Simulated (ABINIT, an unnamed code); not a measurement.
# W (Tungsten): electron-phonon coupling, part 3 of 7

How strong is the electron-phonon coupling in W (Tungsten)?

ABINIT 10.8.3; DFT PBE, scalar-relativistic, plane waves, PseudoDojo norm-conserving pseudopotentials.

So far. Step 3 (Relaxing the cell and atoms): The volume changes by +1.9 % in this run and stands +1.9 % from the first cell. Step 4 (Ground state): The cell stands at -0.23 GPa: the relaxation ran with a smoothed and higher cutoff, and the difference is a stress of the finite basis. The relaxed cell has a = 3.184 Å (conventional setting).

### Step 6. Phonons on a q mesh

Linear response treats each wavevector of the 6×6×6 mesh in the unit cell; the first-order potentials are kept for the electron-phonon matrix elements.

Input file dfpt_q.abi:

```
ndtset 15

# wavevectors
qpt1 0.1666666667 0.0 0.0
qpt2 0.3333333333 0.0 0.0
qpt3 0.5 0.0 0.0
qpt4 0.1666666667 0.1666666667 0.0
qpt5 0.3333333333 0.1666666667 0.0
qpt6 0.3333333333 0.3333333333 0.0
qpt7 0.1666666667 0.1666666667 0.1666666667
qpt8 0.3333333333 0.1666666667 0.1666666667
qpt9 -0.1666666667 0.1666666667 0.1666666667
qpt10 -0.3333333333 0.3333333333 0.1666666667
qpt11 0.5 0.5 0.1666666667
qpt12 -0.3333333333 0.5 0.1666666667
qpt13 -0.3333333333 0.3333333333 0.3333333333
qpt14 0.5 0.5 0.3333333333
qpt15 0.5 0.5 0.5

# displacements
getwfk_filepath "gso_WFK"
getwfq_filepath "gso_WFK"
kptopt 3
nqpt 1
rfphon 1
rfatpol 1 1
rfdir 1 1 1
tolvrs 1.0d-10
prtwf 0
prtpot 1

# basis, mesh and filling
ecut 31.0
ngkpt 12 12 12
nshiftk 1
shiftk 0.0 0.0 0.0
istwfk *1
occopt 7
tsmear 0.01
nband 13
nstep 100
diemac 1000000.0
prtebands 0
prtgsr 0

# cell and atoms
acell 3*1.0 Angstrom
rprim 
    -1.592116235 1.592116235 1.592116235
    1.592116235 -1.592116235 1.592116235
    1.592116235 1.592116235 -1.592116235
ntypat 1
znucl 74
natom 1
typat 1
xred 
    0.0 0.0 0.0
pp_dirpath "./pseudo"
pseudos "W.upf"
```

Launch:

```bash
> OMP_NUM_THREADS=1 mpirun -n 16 abinit dfpt_q.abi > dfpt_q.log
```

Numbers of over 12 decimals in the logs are rounded to 6 here.

dfpt_q.abo, the main output file:

```text
[banners, grids, parts of the stress and lines that vanish by symmetry left out]
- input  file    -> dfpt_q.abi
- output file    -> dfpt_q.abo
- root for input  files -> dfpt_qi
[...]
DATASET    1 : space group Im -3 m (#229); Bravais cI (body-center cubic)
[...]
nfft =       27000          nkpt =        1728
[...]
DATASET    2 : space group Im -3 m (#229); Bravais cI (body-center cubic)
[...]
nfft =       27000          nkpt =        1728
[...]
DATASET    3 : space group Im -3 m (#229); Bravais cI (body-center cubic)
[...]
nfft =       27000          nkpt =        1728
[...]
DATASET    4 : space group Im -3 m (#229); Bravais cI (body-center cubic)
[...]
nfft =       27000          nkpt =        1728
[...]
DATASET   14 : space group Im -3 m (#229); Bravais cI (body-center cubic)
[...]
nfft =       27000          nkpt =        1728
[...]
DATASET   15 : space group Im -3 m (#229); Bravais cI (body-center cubic)
[...]
nfft =       27000          nkpt =        1728
[...]
== DATASET  1 ==================================================================
[...]
cutoff_energies: {ecut:  31.0, pawecutdg:  -1.0, }
[...]
Perturbation : displacement of atom   1   along direction   1
[...]
-ETOT  1   13.452199012913     -1.758E+03 3.832E+00 5.715E+05
 ETOT  2   17.895613592992      4.443E+00 1.977E-01 8.007E+05
 ETOT  3   2.102924     -1.579E+01 2.318E-02 4.287E+03
 ETOT  4   2.017286     -8.564E-02 1.264E-03 1.161E+01
 ETOT  5   2.017050     -2.364E-04 4.658E-05 1.552E-03
[...]
At SCF step   12       vres2   =  1.99E-12 < tolvrs=  1.00E-10 =>converged.
[...]
Perturbation : displacement of atom   1   along direction   2
[...]
-ETOT  1   1.266315     -1.376E+03 3.624E+00 2.710E+02
[...]
At SCF step    9       vres2   =  2.54E-11 < tolvrs=  1.00E-10 =>converged.
[...]
Phonon wavevector (reduced coordinates) :  0.16667  0.00000  0.00000
 Phonon energies in Hartree :
[...]
Phonon frequencies in cm-1    :
-  6.674951E+01  6.886617E+01  1.174144E+02
[...]
== DATASET  2 ==================================================================
[...]
cutoff_energies: {ecut:  31.0, pawecutdg:  -1.0, }
[...]
Perturbation : displacement of atom   1   along direction   1
[...]
-ETOT  1   15.773517710605     -1.740E+03 3.849E+00 1.322E+05
[...]
At SCF step   12       vres2   =  3.34E-13 < tolvrs=  1.00E-10 =>converged.
[...]
Perturbation : displacement of atom   1   along direction   2
[...]
-ETOT  1   3.240701     -1.390E+03 3.591E+00 2.490E+02
[...]
At SCF step    9       vres2   =  6.62E-12 < tolvrs=  1.00E-10 =>converged.
[...]
Phonon wavevector (reduced coordinates) :  0.33333  0.00000  0.00000
 Phonon energies in Hartree :
[...]
Phonon frequencies in cm-1    :
-  1.223180E+02  1.231254E+02  1.885592E+02
[...]
== DATASET  3 ==================================================================
[...]
cutoff_energies: {ecut:  31.0, pawecutdg:  -1.0, }
[...]
Perturbation : displacement of atom   1   along direction   1
[...]
-ETOT  1   10.097946689817     -1.737E+03 3.597E+00 2.119E+04
[...]
Perturbation : displacement of atom   1   along direction   2
[...]
-ETOT  1   4.090643     -1.397E+03 3.589E+00 2.673E+02
[...]
Phonon wavevector (reduced coordinates) :  0.50000  0.00000  0.00000
 Phonon energies in Hartree :
[...]
Phonon frequencies in cm-1    :
-  1.247762E+02  1.470349E+02  2.165136E+02
[...]
== DATASET  4 ==================================================================
[...]
cutoff_energies: {ecut:  31.0, pawecutdg:  -1.0, }
[...]
Perturbation : displacement of atom   1   along direction   1
[...]
-ETOT  1   7.468510     -1.515E+03 3.667E+00 6.447E+04
[...]
Perturbation : displacement of atom   1   along direction   3
[...]
-ETOT  1   2.842946     -1.386E+03 5.276E+00 1.918E+03
[...]
Phonon wavevector (reduced coordinates) :  0.16667  0.16667  0.00000
 Phonon energies in Hartree :
[...]
Phonon frequencies in cm-1    :
-  1.114166E+02  1.184244E+02  1.703964E+02
[...]
== DATASET  5 ==================================================================
[...]
Perturbation : displacement of atom   1   along direction   1
[...]
-ETOT  1   9.166728     -1.643E+03 3.609E+00 1.904E+04
[...]
Perturbation : displacement of atom   1   along direction   2
[...]
-ETOT  1   5.799457     -1.471E+03 4.147E+00 5.628E+03
[...]
Perturbation : displacement of atom   1   along direction   3
[...]
-ETOT  1   4.594990     -1.397E+03 6.044E+00 5.540E+02
[...]
Phonon wavevector (reduced coordinates) :  0.33333  0.16667  0.00000
 Phonon energies in Hartree :
[...]
Phonon frequencies in cm-1    :
-  1.466205E+02  1.567236E+02  1.989761E+02
[...]
== DATASET  6 ==================================================================
[...]
Perturbation : displacement of atom   1   along direction   1
[...]
-ETOT  1   8.271581     -1.622E+03 7.848E+00 8.948E+03
[...]
Perturbation : displacement of atom   1   along direction   3
[...]
-ETOT  1   5.660539     -1.400E+03 5.018E+00 1.347E+03
[...]
Phonon wavevector (reduced coordinates) :  0.33333  0.33333  0.00000
 Phonon energies in Hartree :
[...]
Phonon frequencies in cm-1    :
-  1.620230E+02  1.865896E+02  1.865897E+02
[...]
== DATASET  7 ==================================================================
[...]
Perturbation : displacement of atom   1   along direction   1
[...]
-ETOT  1   5.855373     -1.486E+03 3.702E+00 7.968E+03
[...]
Phonon wavevector (reduced coordinates) :  0.16667  0.16667  0.16667
 Phonon energies in Hartree :
[...]
Phonon frequencies in cm-1    :
-  1.512274E+02  1.512274E+02  1.866772E+02
[...]
== DATASET  8 ==================================================================
[...]
Phonon wavevector (reduced coordinates) :  0.33333  0.16667  0.16667
 Phonon energies in Hartree :
[...]
Phonon frequencies in cm-1    :
-  1.599331E+02  1.738529E+02  1.922712E+02
[...]
== DATASET  9 ==================================================================
[...]
Phonon wavevector (reduced coordinates) : -0.16667  0.16667  0.16667
 Phonon energies in Hartree :
[...]
Phonon frequencies in cm-1    :
-  9.348908E+01  9.348908E+01  1.581476E+02
[...]
== DATASET 10 ==================================================================
[...]
Phonon wavevector (reduced coordinates) : -0.33333  0.33333  0.16667
 Phonon energies in Hartree :
[...]
Phonon frequencies in cm-1    :
-  1.333161E+02  1.371703E+02  1.988292E+02
[...]
== DATASET 11 ==================================================================
[...]
Perturbation : displacement of atom   1   along direction   3
[...]
-ETOT  1   6.246005     -1.446E+03 4.043E+00 5.092E+03
[...]
Phonon wavevector (reduced coordinates) :  0.50000  0.50000  0.16667
 Phonon energies in Hartree :
[...]
Phonon frequencies in cm-1    :
-  1.406191E+02  1.707036E+02  2.078826E+02
[...]
== DATASET 12 ==================================================================
[...]
Perturbation : displacement of atom   1   along direction   1
[...]
-ETOT  1   8.295377     -1.581E+03 8.584E+00 1.067E+04
[...]
Perturbation : displacement of atom   1   along direction   2
[...]
-ETOT  1   8.982333     -1.668E+03 4.425E+00 1.653E+04
[...]
Perturbation : displacement of atom   1   along direction   3
[...]
-ETOT  1   6.958341     -1.436E+03 6.165E+00 5.950E+03
[...]
Phonon wavevector (reduced coordinates) : -0.33333  0.50000  0.16667
 Phonon energies in Hartree :
[...]
Phonon frequencies in cm-1    :
-  1.593075E+02  1.693274E+02  2.006480E+02
[...]
== DATASET 13 ==================================================================
[...]
Perturbation : displacement of atom   1   along direction   1
[...]
-ETOT  1   8.534549     -1.566E+03 1.706E+01 1.606E+04
[...]
Phonon wavevector (reduced coordinates) : -0.33333  0.33333  0.33333
 Phonon energies in Hartree :
[...]
Phonon frequencies in cm-1    :
-  1.469852E+02  1.469852E+02  2.096478E+02
[...]
== DATASET 14 ==================================================================
[...]
cutoff_energies: {ecut:  31.0, pawecutdg:  -1.0, }
[...]
Perturbation : displacement of atom   1   along direction   1
[...]
-ETOT  1   7.370046     -1.603E+03 4.430E+00 5.711E+03
[...]
Perturbation : displacement of atom   1   along direction   3
[...]
-ETOT  1   7.951624     -1.530E+03 4.324E+00 7.529E+03
[...]
At SCF step   11       vres2   =  5.45E-12 < tolvrs=  1.00E-10 =>converged.
[...]
Phonon wavevector (reduced coordinates) :  0.50000  0.50000  0.33333
 Phonon energies in Hartree :
[...]
Phonon frequencies in cm-1    :
-  1.584807E+02  1.831589E+02  1.863525E+02
[...]
== DATASET 15 ==================================================================
[...]
cutoff_energies: {ecut:  31.0, pawecutdg:  -1.0, }
[...]
Perturbation : displacement of atom   1   along direction   1
[...]
-ETOT  1   6.844802     -1.567E+03 4.608E+00 2.861E+03
[...]
ETOT  8   5.862743     -1.289E-09 4.240E-10 2.344E-10
 ETOT  9   5.862743     -1.842E-11 1.074E-11 7.611E-13
 At SCF step    9       vres2   =  7.61E-13 < tolvrs=  1.00E-10 =>converged.
[...]
Phonon wavevector (reduced coordinates) :  0.50000  0.50000  0.50000
 Phonon energies in Hartree :
[...]
Phonon frequencies in cm-1    :
-  1.761524E+02  1.761524E+02  1.761524E+02
[...]
fcart2     0.0000000000E+00  0.0000000000E+00  0.0000000000E+00
            fcart3     0.0000000000E+00  0.0000000000E+00  0.000000
================================================================================
```

This step gave:

| Quantity | Value |
| --- | --- |
| lowest mode on the q mesh (acoustic ones at the zone centre apart) | 66.75 cm⁻¹ |

Frequencies (cm⁻¹) before the sum rule at the irreducible wavevectors but Γ, which is solved apart; negative means imaginary. Frequencies by wavevector:

| q (fractions) | star | mode 1 | mode 2 | mode 3 |
| --- | --- | --- | --- | --- |
| 0.1667 0 0 | 12 | 66.75 | 68.87 | 117.4 |
| 0.3333 0 0 | 12 | 122.3 | 123.1 | 188.6 |
| 0.5 0 0 | 6 | 124.8 | 147 | 216.5 |
| 0.1667 0.1667 0 | 24 | 111.4 | 118.4 | 170.4 |
| 0.3333 0.1667 0 | 48 | 146.6 | 156.7 | 199 |
| 0.3333 0.3333 0 | 8 | 162 | 186.6 | 186.6 |
| 0.1667 0.1667 0.1667 | 8 | 151.2 | 151.2 | 186.7 |
| 0.3333 0.1667 0.1667 | 12 | 159.9 | 173.8 | 192.3 |
| -0.1667 0.1667 0.1667 | 6 | 93.49 | 93.49 | 158.2 |
| -0.3333 0.3333 0.1667 | 24 | 133.3 | 137.2 | 198.8 |
| 0.5 0.5 0.1667 | 12 | 140.6 | 170.7 | 207.9 |
| -0.3333 0.5 0.1667 | 24 | 159.3 | 169.3 | 200.7 |
| -0.3333 0.3333 0.3333 | 6 | 147 | 147 | 209.7 |
| 0.5 0.5 0.3333 | 12 | 158.5 | 183.2 | 186.3 |
| 0.5 0.5 0.5 | 1 | 176.2 | 176.2 | 176.2 |

### Step 7. Interpolated phonon bands

anaddb transforms the dynamical matrices to force constants and back along the path; points of the mesh come back as solved, but for the sum rule and, in polar crystals, the LO-TO term at Γ; the rest is interpolation.

Input file anaddb.abi:

```
ddb_filepath "all_DDB"
output_file "anaddb.abo"
outdata_prefix "anaddb"
ifcflag 1
ngqpt 6 6 6
nqshft 1
q1shft 0.0 0.0 0.0
asr 1
chneut 0
dipdip 0
dipquad 0
quadquad 0
enunit 0
eivec 0
nph1l 62
qph1l 
    0.0 0.0 0.0 1.0
    0.05 -0.05 0.05 1.0
    0.1 -0.1 0.1 1.0
    0.15 -0.15 0.15 1.0
    0.2 -0.2 0.2 1.0
    0.25 -0.25 0.25 1.0
    0.3 -0.3 0.3 1.0
    0.35 -0.35 0.35 1.0
    0.4 -0.4 0.4 1.0
    0.45 -0.45 0.45 1.0
    0.5 -0.5 0.5 1.0
    0.45 -0.45 0.5 1.0
    0.4 -0.4 0.5 1.0
    0.35 -0.35 0.5 1.0
    0.3 -0.3 0.5 1.0
    0.25 -0.25 0.5 1.0
    0.2 -0.2 0.5 1.0
    0.15 -0.15 0.5 1.0
    0.1 -0.1 0.5 1.0
    0.05 -0.05 0.5 1.0
    0.0 0.0 0.5 1.0
    0.0 0.0 0.45 1.0
    0.0 0.0 0.4 1.0
    0.0 0.0 0.35 1.0
    0.0 0.0 0.3 1.0
    0.0 0.0 0.25 1.0
    0.0 0.0 0.2 1.0
    0.0 0.0 0.15 1.0
    0.0 0.0 0.1 1.0
    0.0 0.0 0.05 1.0
    0.0 0.0 0.0 1.0
    0.025 0.025 0.025 1.0
    0.05 0.05 0.05 1.0
    0.075 0.075 0.075 1.0
    0.1 0.1 0.1 1.0
    0.125 0.125 0.125 1.0
    0.15 0.15 0.15 1.0
    0.175 0.175 0.175 1.0
    0.2 0.2 0.2 1.0
    0.225 0.225 0.225 1.0
    0.25 0.25 0.25 1.0
    0.275 0.175 0.275 1.0
    0.3 0.1 0.3 1.0
    0.325 0.025 0.325 1.0
    0.35 -0.05 0.35 1.0
    0.375 -0.125 0.375 1.0
    0.4 -0.2 0.4 1.0
    0.425 -0.275 0.425 1.0
    0.45 -0.35 0.45 1.0
    0.475 -0.425 0.475 1.0
    0.5 -0.5 0.5 1.0
    0.25 0.25 0.25 1.0
    0.225 0.225 0.275 1.0
    0.2 0.2 0.3 1.0
    0.175 0.175 0.325 1.0
    0.15 0.15 0.35 1.0
    0.125 0.125 0.375 1.0
    0.1 0.1 0.4 1.0
    0.075 0.075 0.425 1.0
    0.05 0.05 0.45 1.0
    0.025 0.025 0.475 1.0
    0.0 0.0 0.5 1.0
```

Input file mrgddb.in:

```
all_DDB
merged
16
dfpt_gammao_DDB
dfpt_qo_DS1_DDB
dfpt_qo_DS2_DDB
dfpt_qo_DS3_DDB
dfpt_qo_DS4_DDB
dfpt_qo_DS5_DDB
dfpt_qo_DS6_DDB
dfpt_qo_DS7_DDB
dfpt_qo_DS8_DDB
dfpt_qo_DS9_DDB
dfpt_qo_DS10_DDB
dfpt_qo_DS11_DDB
dfpt_qo_DS12_DDB
dfpt_qo_DS13_DDB
dfpt_qo_DS14_DDB
dfpt_qo_DS15_DDB
```

Launch:

```bash
> mrgddb < mrgddb.in > mrgddb.log
> OMP_NUM_THREADS=1 anaddb anaddb.abi > anaddb.log
```

anaddb.abo, the main output file:

```text
[banners, grids, parts of the stress and lines that vanish by symmetry left out]
-outvars_anaddb: echo values of input variables ----------------------

 Flags :
[...]
Phonon wavevector (reduced coordinates) :  0.00000  0.00000  0.00000
 Phonon energies in Hartree :
[...]
Phonon frequencies in cm-1    :
-  0.000000E+00  0.000000E+00  0.000000E+00
[...]
Phonon wavevector (reduced coordinates) :  0.05000 -0.05000  0.05000
 Phonon energies in Hartree :
[...]
Phonon frequencies in cm-1    :
-  2.710060E+01  2.710060E+01  5.597062E+01
[...]
Phonon wavevector (reduced coordinates) :  0.10000 -0.10000  0.10000
 Phonon energies in Hartree :
[...]
Phonon frequencies in cm-1    :
-  5.533440E+01  5.533440E+01  1.068732E+02
[...]
Phonon wavevector (reduced coordinates) :  0.15000 -0.15000  0.15000
 Phonon energies in Hartree :
[...]
Phonon frequencies in cm-1    :
-  8.424833E+01  8.424833E+01  1.474181E+02
  Phonon wavevector (reduced coordinates) :  0.20000 -0.20000  0.20000
 Phonon energies in Hartree :
[...]
Phonon frequencies in cm-1    :
-  1.103000E+02  1.103000E+02  1.758203E+02
  Phonon wavevector (reduced coordinates) :  0.25000 -0.25000  0.25000
 Phonon energies in Hartree :
[...]
Phonon frequencies in cm-1    :
-  1.291750E+02  1.291750E+02  1.951231E+02
  Phonon wavevector (reduced coordinates) :  0.30000 -0.30000  0.30000
 Phonon energies in Hartree :
[...]
Phonon frequencies in cm-1    :
-  1.407989E+02  1.407989E+02  2.071541E+02
  Phonon wavevector (reduced coordinates) :  0.35000 -0.35000  0.35000
 Phonon energies in Hartree :
[...]
Phonon frequencies in cm-1    :
-  1.502639E+02  1.502639E+02  2.088248E+02
  Phonon wavevector (reduced coordinates) :  0.40000 -0.40000  0.40000
 Phonon energies in Hartree :
[...]
Phonon frequencies in cm-1    :
-  1.614693E+02  1.614693E+02  1.986294E+02
  Phonon wavevector (reduced coordinates) :  0.45000 -0.45000  0.45000
 Phonon energies in Hartree :
[...]
Phonon frequencies in cm-1    :
-  1.718792E+02  1.718792E+02  1.834966E+02
  Phonon wavevector (reduced coordinates) :  0.50000 -0.50000  0.50000
 Phonon energies in Hartree :
[...]
Phonon frequencies in cm-1    :
-  1.761560E+02  1.761560E+02  1.761560E+02
  Phonon wavevector (reduced coordinates) :  0.45000 -0.45000  0.50000
 Phonon energies in Hartree :
[...]
Phonon frequencies in cm-1    :
-  1.739778E+02  1.769275E+02  1.771532E+02
  Phonon wavevector (reduced coordinates) :  0.40000 -0.40000  0.50000
 Phonon energies in Hartree :
[...]
Phonon frequencies in cm-1    :
-  1.682306E+02  1.795323E+02  1.796883E+02
  Phonon wavevector (reduced coordinates) :  0.35000 -0.35000  0.50000
 Phonon energies in Hartree :
[...]
Phonon frequencies in cm-1    :
-  1.608960E+02  1.824781E+02  1.843204E+02
[...]
Phonon wavevector (reduced coordinates) :  0.17500  0.17500  0.32500
 Phonon energies in Hartree :
[...]
Phonon frequencies in cm-1    :
-  1.615438E+02  1.748905E+02  1.911576E+02
  Phonon wavevector (reduced coordinates) :  0.15000  0.15000  0.35000
 Phonon energies in Hartree :
[...]
Phonon frequencies in cm-1    :
-  1.570423E+02  1.711562E+02  1.945361E+02
  Phonon wavevector (reduced coordinates) :  0.12500  0.12500  0.37500
 Phonon energies in Hartree :
[...]
Phonon frequencies in cm-1    :
-  1.535368E+02  1.652404E+02  1.982931E+02
  Phonon wavevector (reduced coordinates) :  0.10000  0.10000  0.40000
 Phonon energies in Hartree :
[...]
Phonon frequencies in cm-1    :
-  1.509661E+02  1.569168E+02  2.027127E+02
  Phonon wavevector (reduced coordinates) :  0.07500  0.07500  0.42500
 Phonon energies in Hartree :
[...]
Phonon frequencies in cm-1    :
-  1.466987E+02  1.491620E+02  2.075568E+02
  Phonon wavevector (reduced coordinates) :  0.05000  0.05000  0.45000
 Phonon energies in Hartree :
[...]
Phonon frequencies in cm-1    :
-  1.361698E+02  1.479624E+02  2.120839E+02
  Phonon wavevector (reduced coordinates) :  0.02500  0.02500  0.47500
 Phonon energies in Hartree :
[...]
Phonon frequencies in cm-1    :
-  1.279410E+02  1.472679E+02  2.153330E+02
  Phonon wavevector (reduced coordinates) :  0.00000  0.00000  0.50000
 Phonon energies in Hartree :
[...]
Phonon frequencies in cm-1    :
-  1.247812E+02  1.470392E+02  2.165165E+02
-
```

Read from the output:

| Item | Value |
| --- | --- |
| lowest frequency on the path | 0 cm⁻¹ |

Anaddb. Phonon branches along the path, in cm⁻¹:

| point | branch 1 | branch 2 | branch 3 |
| --- | --- | --- | --- |
| Γ | 0 | 0 | 0 |
| H | 176 | 176 | 176 |
| N | 125 | 147 | 216 |
| Γ | 0 | 0 | 0 |
| P | 178 | 178 | 178 |
| H | 176 | 176 | 176 |
| jump to P | 178 | 178 | 178 |
| N | 125 | 147 | 216 |

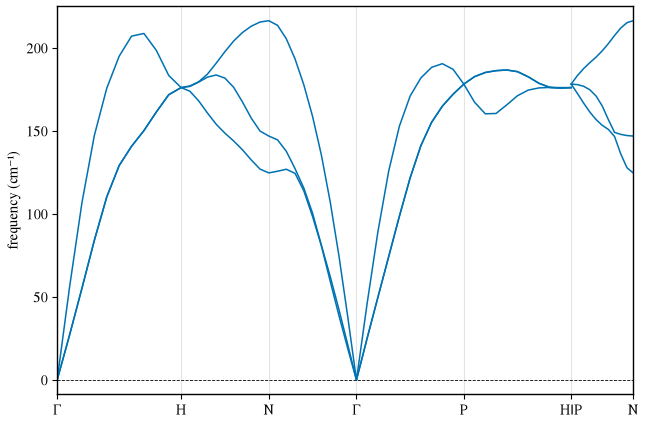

Phonon branches along the path.

All branches are real along the path.

(Continued in part 4 of 7.)

[Host names and launcher messages were left out of these logs when they were recorded.]

[Logs are printed without paths, hosts, clocks, repeated set-up lines and the standing remarks that a program may print on its own settings, such as how far it seeks lower states.]

[Hosts, paths, dates, database ids (printed as entryN), source tags and the programs' standing remarks are cut or masked in the printed files.]
